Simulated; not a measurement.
# Li₂In: density of states by element and shell

Li₂In in the orthorhombic space group Cmcm, a = 4.693 Å, b = 10.060 Å and c = 4.680 Å. Calculated with the r²SCAN functional (a plane-wave cutoff of 500 eV and 8 × 8 × 8 k-points); the density of states was taken on 12 × 12 × 10 k-points. Zero is the Fermi level. Much of the empty weight without a curve is what the projection leaves unassigned; the run counts them as Li 2p, though other empty shells have a part in them.

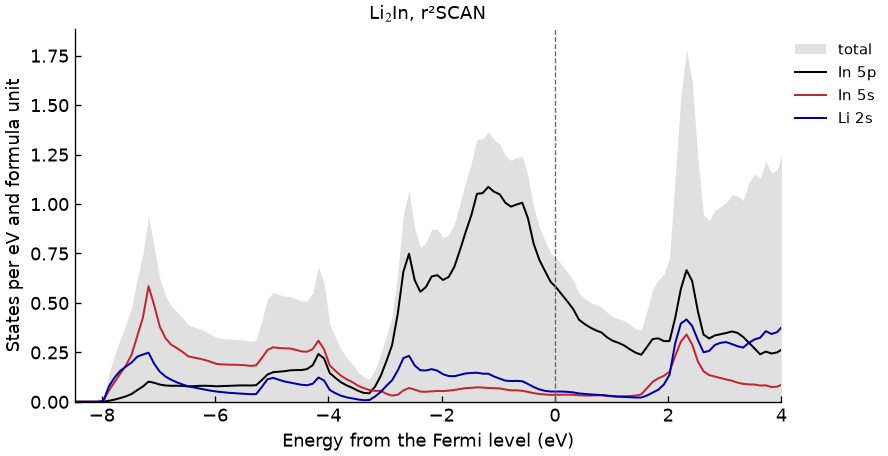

At the Fermi level the density of states is 0.73 states per eV and formula unit, mainly In 5p (80 %). From the Fermi level filled states run without a break down to −7.9 eV; the lowest 1 eV of this range is a mix of In 5s (56 %) and Li 2s (34 %). The highest peak of filled states in the plot, at about −1.2 eV, is mainly In 5p (80 %) with Li 2s (10 %).

Spin–orbit coupling is left out; with In it would split and shift some states. Whether Li₂In takes this structure at room conditions isn't tested here.

Cost of the run (SCF, states at listed k-points, bands and DOS, r2SCAN, Li2In, 6 atoms, k-mesh 8×8×8, cutoff 500 eV, dense mesh 12×12×10): 25 s of wall time on 4 threads of Arm Neoverse V2, shared host.
